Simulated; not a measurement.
# Geometry relaxation of GaSb (part 1 of 2)

- system: GaSb (slab, 12 atoms in the cell)
- method: DFT PBEsol, scalar-relativistic, plane waves, PAW, no spin polarisation

The structure derives from an entry of the Crystallography Open Database. The input holds or restrains some coordinates. Forces given for the steps count only the free coordinates. It belongs to a series of runs on one base structure; here: lower part held, upper part relaxed from the bulk's places. Figures and captions count atoms from 1; the log counts them from 0 in places.

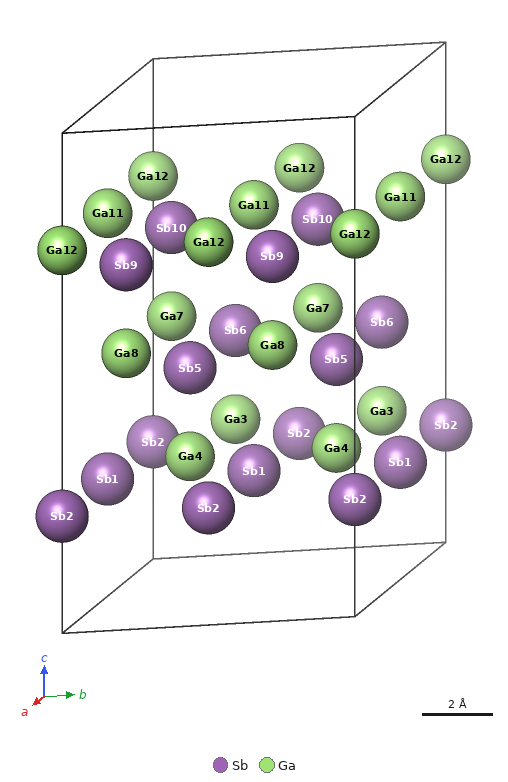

The structure as given in the input (spheres-only view of the 1 × 2 repeat of the cell, with the vacuum cut short, seen slightly off an axis; atoms are numbered from 1 in the order of the input). An atom can appear more than once, as a periodic image.

**Input file**
```yaml
crystal:
  lattice:
    - [8.6425817921, 0.0, 0.0]
    - [-2.160645448, 3.7423476931, 0.0]
    - [0.0, 0.0, 22.9387182941]
  atoms:
    - { symbol: Sb, position: [0.5, 0.0, 0.3269581109] }
    - { symbol: Sb, position: [0.0, 0.0, 0.3269581109] }
    - { symbol: Ga, position: [0.1666666667, 0.6666666667, 0.365411864] }
    - { symbol: Ga, position: [0.6666666667, 0.6666666667, 0.365411864] }
    - { symbol: Sb, position: [0.6666666667, 0.6666666667, 0.4807731234] }
    - { symbol: Sb, position: [0.1666666667, 0.6666666667, 0.4807731234] }
    - { symbol: Ga, position: [0.3333333333, 0.3333333333, 0.5192268766] }
    - { symbol: Ga, position: [0.8333333333, 0.3333333333, 0.5192268766] }
    - { symbol: Sb, position: [0.8333333333, 0.3333333333, 0.634588136] }
    - { symbol: Sb, position: [0.3333333333, 0.3333333333, 0.634588136] }
    - { symbol: Ga, position: [0.5, 0.0, 0.6730418891] }
    - { symbol: Ga, position: [0.0, 0.0, 0.6730418891] }
basis:
  ecutwfc: 420
kpoints:
  mp_grid: { grid: [5, 9, 1] }
hamiltonian:
  xc: pbesol
scf:
  occupations: { method: gaussian, width: 0.1 }
output:
  forces: true
  eigenvalues: true
  write_density: true
  write_potential: true
  elf: true
  volumetric_format: npy
relax:
  adjacent_minimum: "off"
  f_tol: 0.02
  max_steps: 90
  constraints: [{ sites: [0, 1, 2, 3] }]
efield:
  axis: 3
  dipole_correction: true
  ramp_width: 0.04
```

Run as:
```bash
dft run input.yaml --threads 4 --pin off --max-ram 10240MiB --backend cpu --events-out ev --progress --plain --runs-dir out
```

**Log**
```
Warning: crystal.symmetry: narrowed to the stabiliser of the k-point mesh — unitary ops 4 → 2; excluded 2 operations that carry a point of the 5×9×1 mesh (shift [0, 0, 0]) off the mesh (the run samples exactly the mesh kpoints.mp_grid names, as under crystal.symmetry.detect: false, and its converged state has the mesh's symmetry, not the crystal's; ε∞, the Born charges and the force constants of a linear response (`dielectric:` by the response, `phonons.method: dfpt`) are averaged over those of the crystal's operations that the state keeps within a tolerance, where `mesh_tensors`, `unaveraged_element` or `gamma_mean_max_change_ev_ang2` stands beside them; a row that `dielectric.field_direction` solves alone is averaged likewise, with nothing beside; a Γ-centred mesh of equal divisions is mapped onto itself by every operation and keeps the whole group, as does a half-shifted one under kpoints.further_shifts: images)
Engine: dft, x86_64-unknown-linux-gnu
Pseudopotentials: kind: paw
Pseudopotential: Sb, paw, valence charge 15, recommended cutoff 420 eV (normal), Sb.paw
Pseudopotential: Ga, paw, valence charge 13, recommended cutoff 420 eV (normal), Ga.paw
Functional definition: PBEsol
  exchange = pbesol_x
  correlation = pbesol_c
Crystal: 12 atoms, lattice volume = 741.919 Å³
Basis set: ecut = 420 eV, 14487 PW (Γ), exchange–correlation on 120×60×320 points (8 copies of the dense FFT grid, shifted against one another)
Bands: 101, of which v1, the nominal top of the filled ones, is band 84 counted from 1 (83 counted from 0)
Symmetry: 2 space group operations
k-points: 23 of 45 (time reversal used)
Non-local potential: Sb, projectors of the file, l = 0: 2, l = 1: 2, l = 2: 2, l = 3: 2
Non-local potential: Ga, projectors of the file, l = 0: 2, l = 1: 2, l = 2: 3, l = 3: 1
PAW form: soft (Blöchl's): semilocal exchange-correlation on the pseudo side does not see the compensation charge
PAW frozen core: Sb, regenerated for the run's functional, and the local potential with it (the file was generated under x = pbe(κ = 0.804, μ = 0.2195149727645171), c = pbe(β = 0.06672455060314922))
PAW frozen core: Ga, regenerated for the run's functional, and the local potential with it (the file was generated under x = pbe(κ = 0.804, μ = 0.2195149727645171), c = pbe(β = 0.06672455060314922))
PAW one-centre angular grid: Sb, 590 points (default); XC on 64 Gauss nodes
PAW one-centre angular grid: Ga, 590 points (default); XC on 64 Gauss nodes
Initial density: superposition of atomic densities (neutral atoms: chi_scale 0, normalization atom), corrected by the library's trained network
Initial wavefunctions: pseudopotential atomic-orbital guess
Functional: x = pbesol(κ = 0.804, μ = 0.12345679012345678), c = pbesol(β = 0.046)
SCF iter   1: F=—  HF=-60905.818043 eV  |F-HF|=—  |Δ(HF+E_count)|=         —  Δρ=3.04e-3  dr2=1.42e0  ethr=1.77e-3  p=0.228 e·Å  D=5.57e-2 V/Å  ΔV_dip=-1.28 eV  dr2_dipole=8.44e-1  V_vac-E_F(+/−)=3.89/5.17 eV  ⟨swp⟩=6.8  Hψ=9041  notcnv=0  defer=27
efield: sawtooth ramp at fractional position 0.9800 (placed from the atoms, in the widest stretch of the axis that holds none; the zero of the levels goes with the place), width 0.0400; the density the first Hamiltonian is built on has a dipole p = 0.228 e·Å; the dipole correction subtracts the counter field D = 5.57e-2 V/Å, which shifts the + side's vacuum level by -1.28 eV against the − side's; the planar-averaged density in the ramp window peaks in size at 6.6e-5 e/Å³
preconditioner: auto → LDOS  [insulator: Δε(μ)=0.115 eV  Ē_g=13.283 eV  σ=0.100 eV  W_gap=0.58  n_scr=120 (ndim 8)  ℏωp=14.2 eV  f_vac=0.512  D(μ)=3.65/eV (n_scr^D=12)  ε∞_Penn≈2.1  β→1.0]
SCF iter   2: F=—  HF=-60905.825552 eV  |F-HF|=—  |Δ(HF+E_count)|=   7.51e-3  Δρ=3.73e-3  dr2=2.86e0  ethr=8.44e-4  p=0.319 e·Å  D=7.78e-2 V/Å  ΔV_dip=-1.78 eV  dr2_dipole=1.97e0  V_vac-E_F(+/−)=3.69/5.47 eV  ⟨swp⟩=2.0  Hψ=2853  notcnv=0  defer=206
SCF iter   3: F=—  HF=-60905.755575 eV  |F-HF|=—  |Δ(HF+E_count)|=   7.00e-2  Δρ=6.47e-4  dr2=6.31e-3  ethr=8.44e-4  p=0.260 e·Å  D=6.35e-2 V/Å  ΔV_dip=-1.46 eV  dr2_dipole=1.62e-3  V_vac-E_F(+/−)=3.78/5.24 eV  ⟨swp⟩=2.0  Hψ=2242  notcnv=0  defer=206
SCF iter   4: F=—  HF=-60905.756016 eV  |F-HF|=—  |Δ(HF+E_count)|=   4.41e-4  Δρ=3.10e-4  dr2=2.24e-3  ethr=3.76e-6  p=0.260 e·Å  D=6.33e-2 V/Å  ΔV_dip=-1.45 eV  dr2_dipole=9.22e-4  V_vac-E_F(+/−)=3.78/5.23 eV  ⟨swp⟩=2.0  Hψ=4085  notcnv=0  defer=202
SCF iter   5: F=—  HF=-60905.755824 eV  |F-HF|=—  |Δ(HF+E_count)|=   1.92e-4  Δρ=1.29e-4  dr2=6.37e-4  ethr=1.33e-6  p=0.260 e·Å  D=6.33e-2 V/Å  ΔV_dip=-1.45 eV  dr2_dipole=3.97e-4  V_vac-E_F(+/−)=3.78/5.23 eV  ⟨swp⟩=2.0  Hψ=3814  notcnv=0  defer=202
SCF iter   6: F=—  HF=-60905.755802 eV  |F-HF|=—  |Δ(HF+E_count)|=   2.27e-5  Δρ=6.99e-5  dr2=1.82e-4  ethr=3.79e-7  p=0.259 e·Å  D=6.32e-2 V/Å  ΔV_dip=-1.45 eV  dr2_dipole=1.07e-4  V_vac-E_F(+/−)=3.78/5.23 eV  ⟨swp⟩=2.0  Hψ=3070  notcnv=0  defer=202
SCF iter   7: F=—  HF=-60905.755797 eV  |F-HF|=—  |Δ(HF+E_count)|=   4.71e-6  Δρ=2.32e-5  dr2=1.15e-5  ethr=1.08e-7  p=0.259 e·Å  D=6.31e-2 V/Å  ΔV_dip=-1.45 eV  dr2_dipole=1.03e-6  V_vac-E_F(+/−)=3.78/5.23 eV  ⟨swp⟩=2.0  Hψ=2595  notcnv=0  defer=202
SCF iter   8: F=-60905.755793 eV  HF=-60905.755797 eV  |F-HF|=4.14e-6  |Δ(HF+E_count)|=   3.30e-7  Δρ=1.23e-5  dr2=4.48e-6  ethr=5.95e-9  p=0.259 e·Å  D=6.31e-2 V/Å  ΔV_dip=-1.45 eV  dr2_dipole=8.09e-7  V_vac-E_F(+/−)=3.78/5.23 eV  ⟨swp⟩=21.7  Hψ=24751  notcnv=0
SCF 1 converged in 8 iterations: F = -60905.755793 eV  dr2 = 4.48e-6
  greatest PAW one-centre occupation: 0.996 electrons in one spin orbital (limit 2), on the Sb atom at site 9 (counted from 0), in its partial waves of l = 2
relax step   1: F+E_penalty+E_count = -60905.75579306 eV  Δ(F+E_penalty+E_count) = +0.000e0 eV  max|allowed force component| = 6.006e-1 eV/Å  Δτ_max = 0.0000 Å  (8 SCF iters, dr2 threshold 1.00e-5 eV, accepted)
Initial density: handed on by an earlier stage of this run
Initial wavefunctions: those handed on with the density
iter 1 solved again at ethr=5.74e-4 eV; its pass at ethr=3.10e-3 eV (dr2=9.64e-1 eV) is discarded
SCF iter   1: F=—  HF=-60905.873888 eV  |F-HF|=—  |Δ(HF+E_count)|=         —  Δρ=3.55e-3  dr2=8.87e-1  ethr=5.74e-4  p=0.259 e·Å  D=6.31e-2 V/Å  ΔV_dip=-1.45 eV  dr2_dipole=5.34e-1  V_vac-E_F(+/−)=3.68/5.13 eV  ⟨swp⟩=1.0  Hψ=7460  notcnv=0  defer=194
efield: sawtooth ramp at fractional position 0.9800 (handed on by an earlier solve), width 0.0400; the density the first Hamiltonian is built on has a dipole p = 0.259 e·Å; the dipole correction subtracts the counter field D = 6.31e-2 V/Å, which shifts the + side's vacuum level by -1.45 eV against the − side's; the planar-averaged density in the ramp window peaks in size at 5.1e-6 e/Å³
preconditioner: auto → LDOS  [metal: Δε(μ)=0.081 eV  Ē_g=13.303 eV  σ=0.100 eV  W_gap=0.41  n_scr=120 (ndim 8)  ℏωp=14.2 eV  f_vac=0.508  D(μ)=3.71/eV (n_scr^D=12)  β→1.0]
SCF iter   2: F=—  HF=-60905.871801 eV  |F-HF|=—  |Δ(HF+E_count)|=   2.09e-3  Δρ=2.67e-3  dr2=1.27e0  ethr=5.28e-4  p=0.340 e·Å  D=8.29e-2 V/Å  ΔV_dip=-1.90 eV  dr2_dipole=8.97e-1  V_vac-E_F(+/−)=3.57/5.48 eV  ⟨swp⟩=2.3  Hψ=2614  notcnv=0  defer=196
SCF iter   3: F=—  HF=-60905.836277 eV  |F-HF|=—  |Δ(HF+E_count)|=   3.55e-2  Δρ=4.99e-4  dr2=9.36e-3  ethr=5.28e-4  p=0.287 e·Å  D=7.00e-2 V/Å  ΔV_dip=-1.61 eV  dr2_dipole=4.07e-3  V_vac-E_F(+/−)=3.64/5.24 eV  ⟨swp⟩=1.2  Hψ=2643  notcnv=0  defer=195
SCF iter   4: F=—  HF=-60905.836024 eV  |F-HF|=—  |Δ(HF+E_count)|=   2.53e-4  Δρ=1.98e-4  dr2=9.67e-4  ethr=5.57e-6  p=0.289 e·Å  D=7.04e-2 V/Å  ΔV_dip=-1.62 eV  dr2_dipole=4.00e-4  V_vac-E_F(+/−)=3.64/5.26 eV  ⟨swp⟩=2.0  Hψ=3523  notcnv=0  defer=195
SCF iter   5: F=—  HF=-60905.835915 eV  |F-HF|=—  |Δ(HF+E_count)|=   1.09e-4  Δρ=6.28e-5  dr2=1.57e-4  ethr=5.75e-7  p=0.289 e·Å  D=7.04e-2 V/Å  ΔV_dip=-1.61 eV  dr2_dipole=1.16e-4  V_vac-E_F(+/−)=3.64/5.26 eV  ⟨swp⟩=2.0  Hψ=3731  notcnv=0  defer=195
SCF iter   6: F=—  HF=-60905.835918 eV  |F-HF|=—  |Δ(HF+E_count)|=   2.40e-6  Δρ=3.07e-5  dr2=4.31e-5  ethr=9.34e-8  p=0.288 e·Å  D=7.01e-2 V/Å  ΔV_dip=-1.61 eV  dr2_dipole=2.67e-5  V_vac-E_F(+/−)=3.65/5.26 eV  ⟨swp⟩=2.0  Hψ=3375  notcnv=0  defer=195
SCF iter   7: F=-60905.835914 eV  HF=-60905.835915 eV  |F-HF|=1.56e-6  |Δ(HF+E_count)|=   2.33e-6  Δρ=1.01e-5  dr2=2.73e-6  ethr=1.34e-8  p=0.287 e·Å  D=7.00e-2 V/Å  ΔV_dip=-1.61 eV  dr2_dipole=4.76e-7  V_vac-E_F(+/−)=3.65/5.25 eV  ⟨swp⟩=21.0  Hψ=25323  notcnv=0
SCF 2 converged in 7 iterations: F = -60905.835914 eV  dr2 = 2.73e-6
relax step   2: F+E_penalty+E_count = -60905.83591364 eV  Δ(F+E_penalty+E_count) = -8.012e-2 eV  max|allowed force component| = 1.016e-1 eV/Å  Δτ_max = 0.1644 Å  (7 SCF iters, dr2 threshold 2.25e-5 eV, accepted)
SCF iter   1: F=—  HF=-60905.843698 eV  |F-HF|=—  |Δ(HF+E_count)|=         —  Δρ=7.63e-4  dr2=8.65e-2  ethr=1.70e-4  p=0.287 e·Å  D=7.00e-2 V/Å  ΔV_dip=-1.61 eV  dr2_dipole=5.86e-2  V_vac-E_F(+/−)=3.68/5.28 eV  ⟨swp⟩=2.1  Hψ=3619  notcnv=0  defer=201
efield: sawtooth ramp at fractional position 0.9800 (handed on by an earlier solve), width 0.0400; the density the first Hamiltonian is built on has a dipole p = 0.287 e·Å; the dipole correction subtracts the counter field D = 7.00e-2 V/Å, which shifts the + side's vacuum level by -1.61 eV against the − side's; the planar-averaged density in the ramp window peaks in size at 7.7e-6 e/Å³
preconditioner: auto → LDOS  [insulator: Δε(μ)=0.199 eV  Ē_g=13.291 eV  σ=0.100 eV  W_gap=0.58  n_scr=120 (ndim 8)  ℏωp=14.2 eV  f_vac=0.507  D(μ)=6.49/eV (n_scr^D=22)  ε∞_Penn≈2.1  β→1.0]
SCF iter   2: F=—  HF=-60905.841383 eV  |F-HF|=—  |Δ(HF+E_count)|=   2.31e-3  Δρ=2.49e-4  dr2=7.71e-3  ethr=5.15e-5  p=0.274 e·Å  D=6.68e-2 V/Å  ΔV_dip=-1.53 eV  dr2_dipole=5.37e-3  V_vac-E_F(+/−)=3.69/5.23 eV  ⟨swp⟩=1.0  Hψ=2691  notcnv=0  defer=201
SCF iter   3: F=—  HF=-60905.841175 eV  |F-HF|=—  |Δ(HF+E_count)|=   2.09e-4  Δρ=9.32e-5  dr2=5.88e-4  ethr=4.59e-6  p=0.280 e·Å  D=6.82e-2 V/Å  ΔV_dip=-1.57 eV  dr2_dipole=3.90e-4  V_vac-E_F(+/−)=3.69/5.25 eV  ⟨swp⟩=1.7  Hψ=2149  notcnv=0  defer=201
SCF iter   4: F=—  HF=-60905.841179 eV  |F-HF|=—  |Δ(HF+E_count)|=   4.57e-6  Δρ=3.81e-5  dr2=2.97e-5  ethr=3.50e-7  p=0.279 e·Å  D=6.81e-2 V/Å  ΔV_dip=-1.56 eV  dr2_dipole=1.01e-5  V_vac-E_F(+/−)=3.69/5.25 eV  ⟨swp⟩=2.0  Hψ=2912  notcnv=0  defer=201
SCF iter   5: F=—  HF=-60905.841179 eV  |F-HF|=—  |Δ(HF+E_count)|=   4.80e-7  Δρ=2.04e-5  dr2=1.58e-5  ethr=1.77e-8  p=0.279 e·Å  D=6.81e-2 V/Å  ΔV_dip=-1.56 eV  dr2_dipole=6.58e-6  V_vac-E_F(+/−)=3.69/5.25 eV  ⟨swp⟩=2.0  Hψ=3358  notcnv=0  defer=201
SCF iter   6: F=—  HF=-60905.841177 eV  |F-HF|=—  |Δ(HF+E_count)|=   1.61e-6  Δρ=9.54e-6  dr2=1.20e-6  ethr=9.43e-9  p=0.279 e·Å  D=6.81e-2 V/Å  ΔV_dip=-1.56 eV  dr2_dipole=2.75e-7  V_vac-E_F(+/−)=3.69/5.25 eV  ⟨swp⟩=2.0  Hψ=3277  notcnv=0  defer=201
SCF iter   7: F=-60905.841177 eV  HF=-60905.841177 eV  |F-HF|=4.70e-8  |Δ(HF+E_count)|=   6.35e-8  Δρ=2.82e-6  dr2=1.47e-7  ethr=3.84e-10  p=0.279 e·Å  D=6.81e-2 V/Å  ΔV_dip=-1.56 eV  dr2_dipole=2.31e-8  V_vac-E_F(+/−)=3.69/5.25 eV  ⟨swp⟩=18.1  Hψ=20437  notcnv=0
SCF 3 converged in 7 iterations: F = -60905.841177 eV  dr2 = 1.47e-7
relax step   3: F+E_penalty+E_count = -60905.84117708 eV  Δ(F+E_penalty+E_count) = -5.263e-3 eV  max|allowed force component| = 4.462e-2 eV/Å  Δτ_max = 0.0313 Å  (7 SCF iters, dr2 threshold 6.45e-7 eV, accepted)
SCF iter   1: F=—  HF=-60905.841935 eV  |F-HF|=—  |Δ(HF+E_count)|=         —  Δρ=2.53e-4  dr2=1.27e-2  ethr=4.42e-5  p=0.279 e·Å  D=6.81e-2 V/Å  ΔV_dip=-1.56 eV  dr2_dipole=8.42e-3  V_vac-E_F(+/−)=3.70/5.26 eV  ⟨swp⟩=2.0  Hψ=3212  notcnv=0  defer=196
efield: sawtooth ramp at fractional position 0.9800 (handed on by an earlier solve), width 0.0400; the density the first Hamiltonian is built on has a dipole p = 0.279 e·Å; the dipole correction subtracts the counter field D = 6.81e-2 V/Å, which shifts the + side's vacuum level by -1.56 eV against the − side's; the planar-averaged density in the ramp window peaks in size at 8.1e-6 e/Å³
preconditioner: auto → LDOS  [insulator: Δε(μ)=0.216 eV  Ē_g=13.289 eV  σ=0.100 eV  W_gap=0.58  n_scr=120 (ndim 8)  ℏωp=14.2 eV  f_vac=0.507  D(μ)=6.42/eV (n_scr^D=22)  ε∞_Penn≈2.1  β→1.0]
SCF iter   2: F=—  HF=-60905.841634 eV  |F-HF|=—  |Δ(HF+E_count)|=   3.01e-4  Δρ=1.12e-4  dr2=1.66e-3  ethr=7.59e-6  p=0.274 e·Å  D=6.69e-2 V/Å  ΔV_dip=-1.53 eV  dr2_dipole=1.14e-3  V_vac-E_F(+/−)=3.70/5.24 eV  ⟨swp⟩=1.0  Hψ=2691  notcnv=0  defer=196
SCF iter   3: F=—  HF=-60905.841580 eV  |F-HF|=—  |Δ(HF+E_count)|=   5.40e-5  Δρ=3.92e-5  dr2=8.69e-5  ethr=9.87e-7  p=0.277 e·Å  D=6.74e-2 V/Å  ΔV_dip=-1.55 eV  dr2_dipole=4.52e-5  V_vac-E_F(+/−)=3.70/5.25 eV  ⟨swp⟩=1.5  Hψ=2139  notcnv=0  defer=196
SCF iter   4: F=—  HF=-60905.841609 eV  |F-HF|=—  |Δ(HF+E_count)|=   2.91e-5  Δρ=1.16e-5  dr2=2.03e-6  ethr=5.17e-8  p=0.276 e·Å  D=6.74e-2 V/Å  ΔV_dip=-1.55 eV  dr2_dipole=6.92e-7  V_vac-E_F(+/−)=3.70/5.25 eV  ⟨swp⟩=2.0  Hψ=3332  notcnv=0  defer=196
SCF iter   5: F=—  HF=-60905.841610 eV  |F-HF|=—  |Δ(HF+E_count)|=   4.57e-7  Δρ=5.50e-6  dr2=7.18e-7  ethr=1.21e-9  p=0.276 e·Å  D=6.74e-2 V/Å  ΔV_dip=-1.55 eV  dr2_dipole=1.76e-7  V_vac-E_F(+/−)=3.70/5.25 eV  ⟨swp⟩=2.0  Hψ=3374  notcnv=0  defer=196
SCF iter   6: F=-60905.841610 eV  HF=-60905.841610 eV  |F-HF|=2.28e-8  |Δ(HF+E_count)|=   1.63e-8  Δρ=2.38e-6  dr2=6.34e-8  ethr=5.95e-11  p=0.276 e·Å  D=6.74e-2 V/Å  ΔV_dip=-1.55 eV  dr2_dipole=2.12e-9  V_vac-E_F(+/−)=3.70/5.25 eV  ⟨swp⟩=15.3  Hψ=19006  notcnv=0
SCF 4 converged in 6 iterations: F = -60905.841610 eV  dr2 = 6.34e-8
relax step   4: F+E_penalty+E_count = -60905.84160967 eV  Δ(F+E_penalty+E_count) = -4.326e-4 eV  max|allowed force component| = 9.699e-3 eV/Å  Δτ_max = 0.0076 Å  (6 SCF iters, accepted)
```

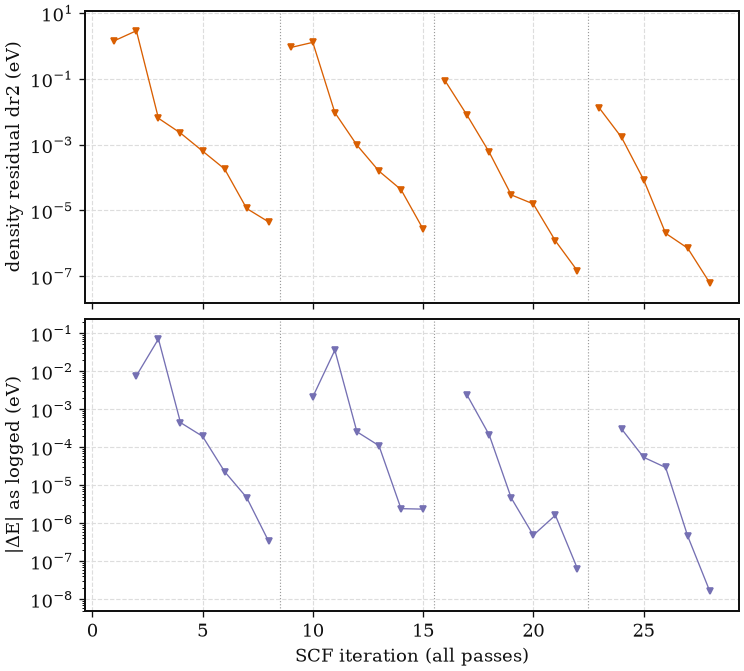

Convergence of the self-consistent field: density residual dr2 and size of the energy change against the SCF iteration. The dotted lines part the SCF passes of the relaxation: geometry steps, rejected trials and re-solves on a re-selected basis. The passes take 8, 7, 7 and 6 iterations.

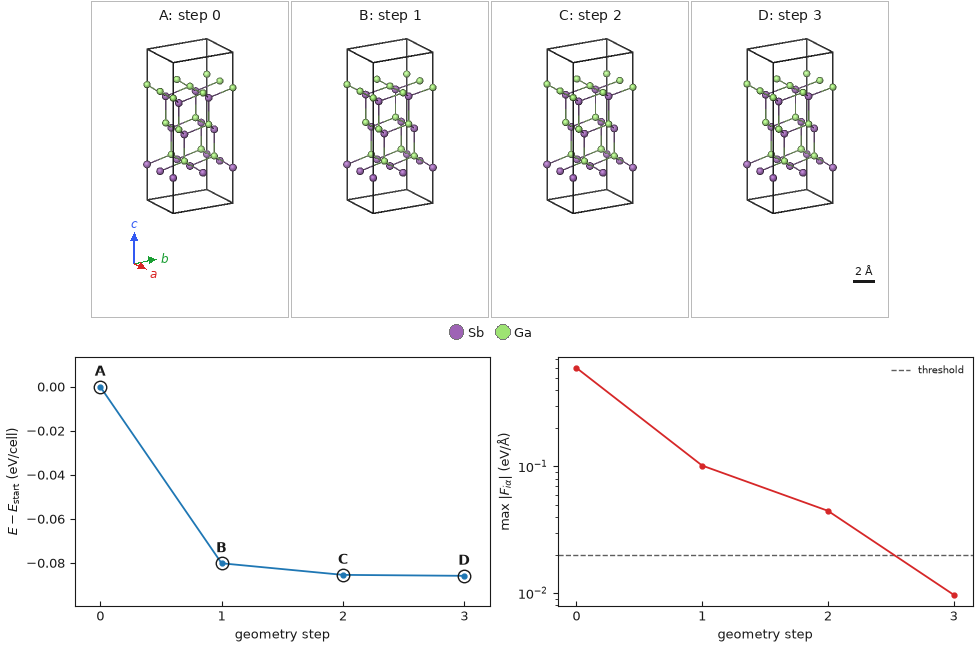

Frames of the restrained relaxation (ball-and-stick view of the 1 × 2 repeat of the cell, with the vacuum cut short, seen slightly off an axis) above the curves, on which the letters mark them (the first geometry is step 0 here and step 1 in the log).

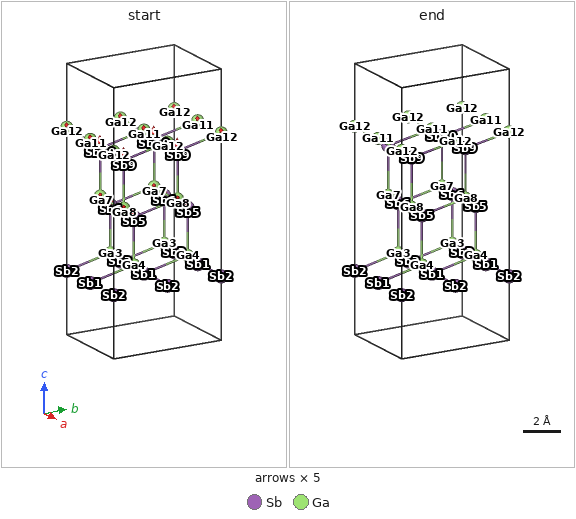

Before (left) and after (right) the restrained relaxation, at one scale (ball-and-stick view of the 1 × 2 repeat of the cell, with the vacuum cut short, seen slightly off an axis). The red arrows give the displacements, magnified 5 times. The energy falls by 85.8 meV per cell of the calculation in 3 geometry steps. Largest force component: 0.6 eV/Å at the start, 0.0097 eV/Å at the end. The largest moves, 0.15 Å, are those of Sb9 and Sb10. Largest moves by element: Sb 0.15 Å, Ga 0.06 Å. The cell doesn't change. Among the contacts that change: Ga7–Sb10 2.646 → 2.754 Å, Ga3–Sb6 2.646 → 2.732 Å, Sb10–Ga11 2.646 → 2.617 Å, Sb5–Ga7 2.646 → 2.631 Å. (Atoms are counted from 1 in the order of the input.)

Timing: the PBEsol relaxation behind this (12 atoms in its input) took 6.2 min of wall time on 4 threads of AMD EPYC 7R43 (Zen 3), with a peak memory of 2.6 GiB. The host was shared with other jobs. The program was a development build.
